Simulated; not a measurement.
# C₅H₁₀O₂: one molecule under many settings

Aim: run C₅H₁₀O₂ under a spread of inputs, and see what each costs and gives.

Computed with an electronic-structure code, Gaussian basis. Level: the settings change from run to run.

## (1) The relaxed structure

The structure was relaxed beforehand with PBE0-D4 in a triple-zeta def2 set.

SMILES `CC1CCOCO1`, 17 atoms, charge 0, spin multiplicity 1.

Atoms are counted from 1 here; the program's logs count them from 0.

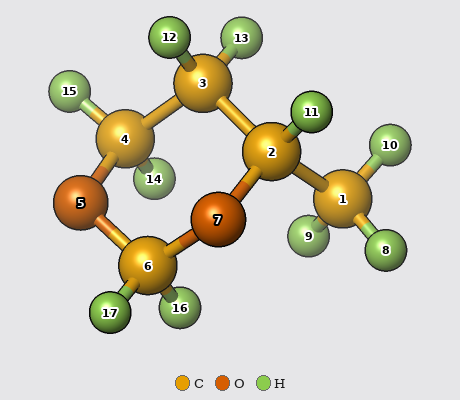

The geometry (carbon amber, oxygen orange, hydrogen green); atoms are numbered from 1 in the order of the file.

## (2) B2GP-PLYP/def2-TZVPD

This run has density fitting with def2-universal-jkfit.

in.yaml

```yaml
crystal:
  periodic: [false, false, false]
  atoms:
    - {symbol: C, position_ang: [0.210668, -1.632854, -0.724294]}
    - {symbol: C, position_ang: [0.886813, -0.297255, -0.462855]}
    - {symbol: C, position_ang: [0.070822, 0.907211, -0.926598]}
    - {symbol: C, position_ang: [-1.043321, 1.204179, 0.059558]}
    - {symbol: O, position_ang: [-0.515412, 1.328174, 1.364576]}
    - {symbol: C, position_ang: [0.148025, 0.156896, 1.730060]}
    - {symbol: O, position_ang: [1.237066, -0.132750, 0.909828]}
    - {symbol: H, position_ang: [0.810252, -2.442442, -0.304434]}
    - {symbol: H, position_ang: [-0.791438, -1.692996, -0.295704]}
    - {symbol: H, position_ang: [0.119149, -1.796030, -1.800783]}
    - {symbol: H, position_ang: [1.848304, -0.296597, -0.982783]}
    - {symbol: H, position_ang: [0.727825, 1.779141, -0.980303]}
    - {symbol: H, position_ang: [-0.337398, 0.729875, -1.925737]}
    - {symbol: H, position_ang: [-1.807027, 0.411263, 0.045431]}
    - {symbol: H, position_ang: [-1.538990, 2.147884, -0.172452]}
    - {symbol: H, position_ang: [-0.569435, -0.682039, 1.732760]}
    - {symbol: H, position_ang: [0.544075, 0.308319, 2.733749]}
basis:
  gaussian: {orbitals: def2-TZVPD, fitting: {mean_field: def2-universal-jkfit}}
hamiltonian: {xc: {name: B2GP-PLYP}}
output: {forces: true}
```

Command:

```
$ dft run in.yaml --threads 2 --pin off --events-out ev --progress --plain --max-ram 32768MiB --backend cuda --devices 0, --max-vram 18GiB
```

Log, cut to the lines that bear on the results:

```text
Functional definition: B2GP-PLYP
  name "B2GP-PLYP"
  cite "Karton, Tarnopolsky, Lamère, Schatz & Martin, J. Phys. Chem. A 112, 12868 (2008) doi:10.1021/jp801805p"
  cite "Becke, Phys. Rev. A 38, 3098 (1988) doi:10.1103/PhysRevA.38.3098"
  cite "Lee, Yang & Parr, Phys. Rev. B 37, 785 (1988) doi:10.1103/PhysRevB.37.785"
[...]
709 factors; integrals over basis functions are off by at most 8.7e-1 eV
[...]
mean field -9421.27977635 eV, -346.2256458081 hartree, gradient 3.9e-6 eV, S^2 0.000000; 0 other end points of the search recorded, 0 dependent functions left out
7 core orbitals not correlated: weight in the atoms' cores, before any rotation towards them, 1.000 or more for the frozen orbitals, at most 0.000 for the correlated occupied ones
reference -9421.27992754 eV, -346.2256513642 hartree; 21, 21 occupied and 327, 327 virtual orbitals, 709 factors
second order -40.67745635 eV of doubles, -0.00000000 eV of singles
[...]
Total energy: -9435.92381183 eV, -346.7638041858 hartree
Atom 0 at     0.210668    -1.632854    -0.724294 Å, force    -0.094378    -0.171768    -0.015278 eV/Å
Atom 1 at     0.886813    -0.297255    -0.462855 Å, force     0.165334    -0.025408    -0.292197 eV/Å
Atom 2 at     0.070822     0.907211    -0.926598 Å, force     0.058341     0.113616    -0.139289 eV/Å
Atom 3 at    -1.043321     1.204179     0.059558 Å, force    -0.328692     0.048426    -0.224488 eV/Å
Atom 4 at    -0.515412     1.328174     1.364576 Å, force    -0.005677     0.163369     0.120015 eV/Å
Atom 5 at     0.148025     0.156896     1.730060 Å, force    -0.085072    -0.219983     0.430270 eV/Å
Atom 6 at     1.237066    -0.132750     0.909828 Å, force     0.177721    -0.016701     0.063538 eV/Å
Atom 7 at     0.810252    -2.442442    -0.304434 Å, force    -0.054314     0.075464    -0.040692 eV/Å
Atom 8 at    -0.791438    -1.692996    -0.295704 Å, force     0.106147     0.002277    -0.047353 eV/Å
Atom 9 at     0.119149    -1.796030    -1.800783 Å, force     0.011531     0.020128     0.094842 eV/Å
Atom 10 at     1.848304    -0.296597    -0.982783 Å, force    -0.106194    -0.004916     0.063097 eV/Å
Atom 11 at     0.727825     1.779141    -0.980303 Å, force    -0.063800    -0.082623     0.005563 eV/Å
Atom 12 at    -0.337398     0.729875    -1.925737 Å, force     0.030038     0.011266     0.085180 eV/Å
Atom 13 at    -1.807027     0.411263     0.045431 Å, force     0.090860     0.093122     0.011368 eV/Å
Atom 14 at    -1.538990     2.147884    -0.172452 Å, force     0.056994    -0.105687     0.034531 eV/Å
Atom 15 at    -0.569435    -0.682039     1.732760 Å, force     0.096511     0.118467    -0.011907 eV/Å
Atom 16 at     0.544075     0.308319     2.733749 Å, force    -0.055352    -0.019049    -0.137202 eV/Å
Dipole moment:    -0.214489    -0.198313    -0.364010 e Å
```

Wall time 9.5 s (1 × H100 (card shared with other runs) with 2 threads of AMD EPYC 7R13, shared host); peak host memory 1.4 GiB.

Largest force 0.491 eV/Å, dipole 2.24 D.

## (3) BHLYP/def2-mTZVPP

This run has charge +1, multiplicity 2, the search for lower states set to off.

in.yaml: that of step 2 with these lines changed.

```diff
@@ -21,4 +21,6 @@
 basis:
-  gaussian: {orbitals: def2-TZVPD, fitting: {mean_field: def2-universal-jkfit}}
-hamiltonian: {xc: {name: B2GP-PLYP}}
-output: {forces: true}
+  gaussian: {orbitals: def2-mTZVPP}
+total_charge: 1
+magnetization: {spin_polarized: true, initial_magnetization: 1}
+hamiltonian: {xc: {name: BHLYP}}
+scf: {lower_state_search: off}
```

Command:

```
$ dft run in.yaml --threads 2 --pin off --events-out ev --progress --plain --max-ram 32768MiB --backend cpu
```

Log, cut to the lines that bear on the results:

```text
Functional definition: BHLYP
  name "BHLYP"
  cite "Becke, J. Chem. Phys. 98, 1372 (1993) doi:10.1063/1.464304"
  cite "Becke, Phys. Rev. A 38, 3098 (1988) doi:10.1103/PhysRevA.38.3098"
  cite "Lee, Yang & Parr, Phys. Rev. B 37, 785 (1988) doi:10.1103/PhysRevB.37.785"
[...]
2079 factors; their error is unknown
[...]
mean field -9429.77363608 eV, -346.5377893957 hartree, gradient 2.5e-6 eV, S^2 0.759139; 0 other end points of the search recorded, 0 dependent functions left out
reference -9429.77380981 eV, -346.5377957804 hartree; 28, 27 occupied and 165, 166 virtual orbitals, 2079 factors
Total energy: -9429.77380981 eV, -346.5377957804 hartree
Checks for a lower state left out: stability, starts, cluster_reference, orbital_swaps, neighbouring_geometries, increment
```

Wall time 9 s (2 threads of AMD EPYC 7R13, shared host); peak memory 0.8 GiB.

⟨S²⟩ 0.759.

## (4) B3LYP/def2-mTZVP

Options: a grid of angular degree 11, relativity set to none.

in.yaml: that of step 3 with these lines changed.

```diff
@@ -21,6 +21,4 @@
 basis:
-  gaussian: {orbitals: def2-mTZVPP}
-total_charge: 1
-magnetization: {spin_polarized: true, initial_magnetization: 1}
-hamiltonian: {xc: {name: BHLYP}}
-scf: {lower_state_search: off}
+  gaussian: {orbitals: def2-mTZVP, final_grid: {core_spheres: 5, valence_spheres: 4, degree: 11}}
+hamiltonian: {xc: {name: B3LYP}, pseudopotentials: {relativity: none}}
+output: {forces: true}
```

Launched as before.

Log, cut to the lines that bear on the results:

```text
Functional definition: B3LYP
  name "B3LYP"
  cite "Stephens, Devlin, Chabalowski & Frisch, J. Phys. Chem. 98, 11623 (1994) doi:10.1021/j100096a001"
  cite "Becke, Phys. Rev. A 38, 3098 (1988) doi:10.1103/PhysRevA.38.3098"
  cite "Lee, Yang & Parr, Phys. Rev. B 37, 785 (1988) doi:10.1103/PhysRevB.37.785"
  cite "Vosko, Wilk & Nusair, Can. J. Phys. 58, 1200 (1980) doi:10.1139/p80-159"
[...]
1661 factors; integrals over basis functions are off by at most 1.1e-3 eV
[...]
mean field -9445.00815248 eV, -347.0976475470 hartree, gradient 3.6e-5 eV, S^2 0.000000; 0 other end points of the search recorded, 0 dependent functions left out
[...]
reference -9445.00830795 eV, -347.0976532605 hartree; 28, 28 occupied and 145, 145 virtual orbitals, 1661 factors
Total energy: -9445.00830795 eV, -347.0976532605 hartree
[...]
Atom 7 at     0.810252    -2.442442    -0.304434 Å, force     0.003988     0.075529    -0.046912 eV/Å
Atom 8 at    -0.791438    -1.692996    -0.295704 Å, force    -0.084686    -0.072612     0.000647 eV/Å
Atom 9 at     0.119149    -1.796030    -1.800783 Å, force    -0.018164     0.078471     0.106644 eV/Å
Atom 10 at     1.848304    -0.296597    -0.982783 Å, force    -0.105729     0.057978    -0.003306 eV/Å
Atom 11 at     0.727825     1.779141    -0.980303 Å, force    -0.075266    -0.036887    -0.019864 eV/Å
Atom 12 at    -0.337398     0.729875    -1.925737 Å, force     0.014848    -0.007403    -0.065740 eV/Å
Atom 13 at    -1.807027     0.411263     0.045431 Å, force     0.039882     0.105021    -0.059963 eV/Å
Atom 14 at    -1.538990     2.147884    -0.172452 Å, force     0.056944    -0.041548    -0.069842 eV/Å
Atom 15 at    -0.569435    -0.682039     1.732760 Å, force     0.100532     0.088708     0.120112 eV/Å
Atom 16 at     0.544075     0.308319     2.733749 Å, force    -0.005894    -0.028807    -0.056206 eV/Å
Dipole moment:    -0.202650    -0.188164    -0.365487 e Å
```

Wall time 3.9 s (2 threads of AMD EPYC 7R13, shared host); peak memory 0.52 GiB.

Largest force 0.583 eV/Å, dipole 2.20 D.

## (5) r2SCAN/def2-TZVPD

This run has multiplicity 3, relativity set to scalar, high accuracy, the search for lower states set to full.

in.yaml: that of step 4 with these lines changed.

```diff
@@ -21,4 +21,7 @@
 basis:
-  gaussian: {orbitals: def2-mTZVP, final_grid: {core_spheres: 5, valence_spheres: 4, degree: 11}}
-hamiltonian: {xc: {name: B3LYP}, pseudopotentials: {relativity: none}}
+  gaussian: {orbitals: def2-TZVPD}
+magnetization: {spin_polarized: true, initial_magnetization: 2}
+hamiltonian: {xc: {name: r2SCAN}, pseudopotentials: {relativity: scalar}}
+accuracy: high
+scf: {lower_state_search: full}
 output: {forces: true}
```

Command:

```
$ dft run in.yaml --threads 2 --pin off --events-out ev --progress --plain --max-ram 32768MiB --backend cuda --devices 0, --max-vram 18GiB
```

Log, cut to the lines that bear on the results:

```text
Functional definition: r2SCAN
  name "r2SCAN"
  cite "Furness, Kaplan, Ning, Perdew & Sun, J. Phys. Chem. Lett. 11, 8208 (2020) doi:10.1021/acs.jpclett.0c02405"
  cite "Furness, Kaplan, Ning, Perdew & Sun, J. Phys. Chem. Lett. 11, 9248 (2020) doi:10.1021/acs.jpclett.0c03077"
  parent r2scan
[...]
5912 factors; integrals over basis functions are off by at most 3.8e-9 eV
[...]
mean field -9438.31359397 eV, -346.8516270595 hartree, gradient 5.8e-8 eV, S^2 2.004273; 14 other end points of the search recorded, 0 dependent functions left out
[...]
reference -9438.31360196 eV, -346.8516273532 hartree; 29, 27 occupied and 326, 328 virtual orbitals, 5912 factors
Total energy: -9438.31360196 eV, -346.8516273532 hartree
Relativity: scalar
Atom 0 at     0.210668    -1.632854    -0.724294 Å, force     0.570122    -0.648770    -0.161172 eV/Å
[...]
Atom 7 at     0.810252    -2.442442    -0.304434 Å, force     0.042300    -0.106341     0.021739 eV/Å
Atom 8 at    -0.791438    -1.692996    -0.295704 Å, force    -0.345018     0.301031     0.354476 eV/Å
Atom 9 at     0.119149    -1.796030    -1.800783 Å, force     0.106400     0.106059    -0.156546 eV/Å
Atom 10 at     1.848304    -0.296597    -0.982783 Å, force     0.318322    -0.220163    -0.142676 eV/Å
Atom 11 at     0.727825     1.779141    -0.980303 Å, force    -0.067169     0.096396     0.040226 eV/Å
Atom 12 at    -0.337398     0.729875    -1.925737 Å, force    -0.140602    -0.111020    -0.069863 eV/Å
Atom 13 at    -1.807027     0.411263     0.045431 Å, force    -0.063022    -0.289101     0.154268 eV/Å
Atom 14 at    -1.538990     2.147884    -0.172452 Å, force    -0.085990     0.214870     0.141419 eV/Å
Atom 15 at    -0.569435    -0.682039     1.732760 Å, force    -0.426973    -0.343970    -0.157377 eV/Å
Atom 16 at     0.544075     0.308319     2.733749 Å, force    -0.007538     0.039504     0.215339 eV/Å
Dipole moment:     0.561264     0.248042    -0.289618 e Å
```

Run time: 84 s. Hardware: 1 × H100 (card shared with other runs) with 2 threads of AMD EPYC 7R13, shared host; peak host memory 1.8 GiB.

Largest force 2.499 eV/Å, dipole 3.26 D, ⟨S²⟩ 2.004.

## (6) r2SCAN50/def2-mTZVPP

Options: D3(BJ) dispersion.

in.yaml: that of step 5 with these lines changed.

```diff
@@ -21,7 +21,3 @@
 basis:
-  gaussian: {orbitals: def2-TZVPD}
-magnetization: {spin_polarized: true, initial_magnetization: 2}
-hamiltonian: {xc: {name: r2SCAN}, pseudopotentials: {relativity: scalar}}
-accuracy: high
-scf: {lower_state_search: full}
-output: {forces: true}
+  gaussian: {orbitals: def2-mTZVPP}
+hamiltonian: {xc: {name: r2SCAN50}, dispersion: d3bj}
```

Command:

```
$ dft run in.yaml --threads 2 --pin off --events-out ev --progress --plain --max-ram 32768MiB --backend cpu
```

Log, cut to the lines that bear on the results:

```text
Warning: the engine holds no damping parameters fitted to this dispersion correction and functional, so the run takes those fitted to r2scan50 beside the three-body term, which d3bj leaves out (hamiltonian.dispersion, under Limitations)
Functional definition: r2SCAN50
  name "r2SCAN50"
  cite "Bursch, Neugebauer, Ehlert & Grimme, J. Chem. Phys. 156, 134105 (2022) doi:10.1063/5.0086040"
  cite "Furness, Kaplan, Ning, Perdew & Sun, J. Phys. Chem. Lett. 11, 8208 (2020) doi:10.1021/acs.jpclett.0c02405"
  cite "Furness, Kaplan, Ning, Perdew & Sun, J. Phys. Chem. Lett. 11, 9248 (2020) doi:10.1021/acs.jpclett.0c03077"
  parent r2scan
[...]
2079 factors; their error is unknown
[...]
mean field -9437.86250923 eV, -346.8350500014 hartree, gradient 1.9e-5 eV, S^2 0.000000; 0 other end points of the search recorded, 0 dependent functions left out
reference -9437.86251505 eV, -346.8350502152 hartree; 28, 28 occupied and 165, 165 virtual orbitals, 2079 factors
Total energy: -9438.00077042 eV, -346.8401310062 hartree
```

Run time: 5.5 s. Hardware: 2 threads of AMD EPYC 7R13, shared host; peak memory 0.51 GiB.

(Part 1 of 2 ends here.)
